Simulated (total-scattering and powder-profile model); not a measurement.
# Pair distribution function of CdF₂

CdF₂, cubic, space group Fm3̄m (No. 225); a = 5.388 Å. The reduced pair distribution function G(r) below was computed from this structure for X-rays, with data up to Q = 20 Å⁻¹.

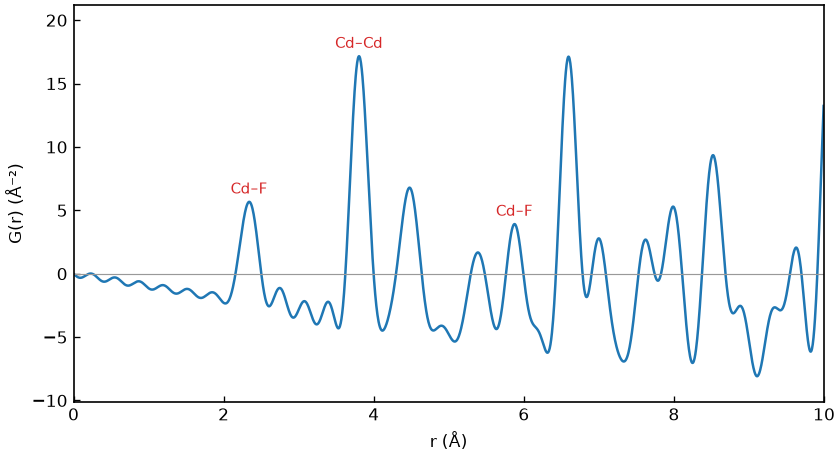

Cd–F pairs make the first peak, at 2.34 Å. In the structure Cd has eight F neighbours at 2.33 Å. Next come F–F pairs at 2.69 Å. With X-rays a pair counts by the product of its electrons: Cd–Cd weighs 28 times as much as F–F. Below the first distance there are no pairs, so G(r) falls along −4πρ₀r, here with ρ₀ = 0.077 atoms/Å³; the ripples on that line and between the peaks come from the cut at Q = 20 Å⁻¹.

| pair | distance (Å) | neighbours per first atom |
| --- | --- | --- |
| Cd–F | 2.33 | 8 |
| F–F | 2.69 | 6 |
| Cd–Cd | 3.81 | 12 |
| F–F | 3.81 | 12 |
| Cd–F | 4.47 | 24 |
| F–F | 4.67 | 8 |
| Cd–Cd | 5.39 | 6 |
